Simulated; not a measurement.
# Soft modes of Sb

Sb in the cubic space group Pm3̄m, with a = 3.060 Å. The plot shows phonons computed with PBEsol from force constants that density-functional perturbation theory gave on 4 × 4 × 4 wavevectors (a plane-wave cutoff of 1088 eV and 12 × 12 × 12 k-points), at the computed lattice constants.

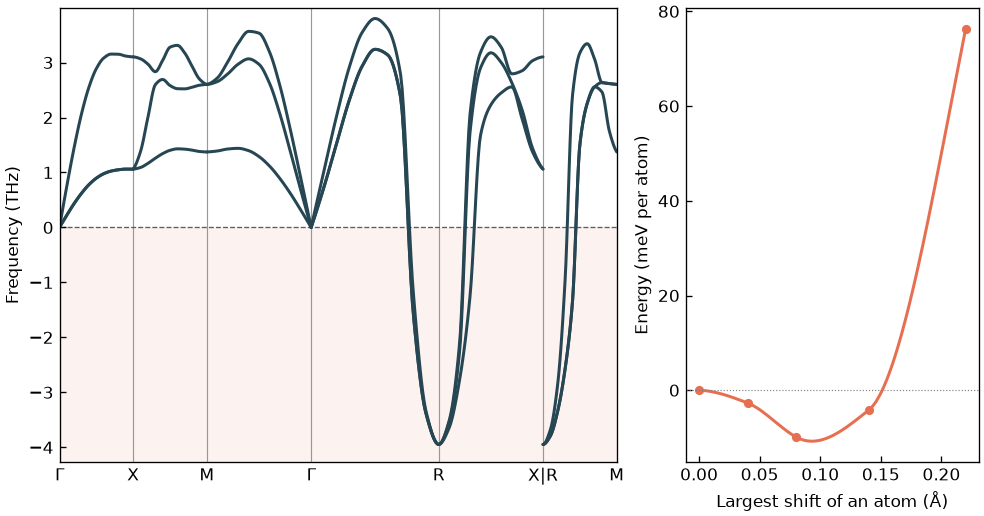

What lies below zero in the plot are imaginary frequencies. Three branches dip below zero; the softest mode has 3.95i THz, at R. In the harmonic approximation the energy therefore falls when the atoms are displaced along that mode, so this structure of Sb isn't a minimum of the energy with PBEsol. The right-hand panel shows the energy as the atoms are moved along this pattern in the fixed cell: it falls to −9.9 meV per atom at a shift of about 0.08 Å and then rises again, one side of a double well. Interpolated over the whole Brillouin zone, roughly 4 % of the modes are imaginary. Whether the structure survives at higher temperature isn't settled by this: that takes anharmonic calculations.

This is not the usual form of Sb, which has the space group R3̄m.

The run (DFPT phonons, PBEsol, Sb, 1 atom, k-mesh 12×12×12, cutoff 1088.5 eV, q-mesh 4×4×4) took 2.6 min on 4 threads of Arm Neoverse V2, shared host.
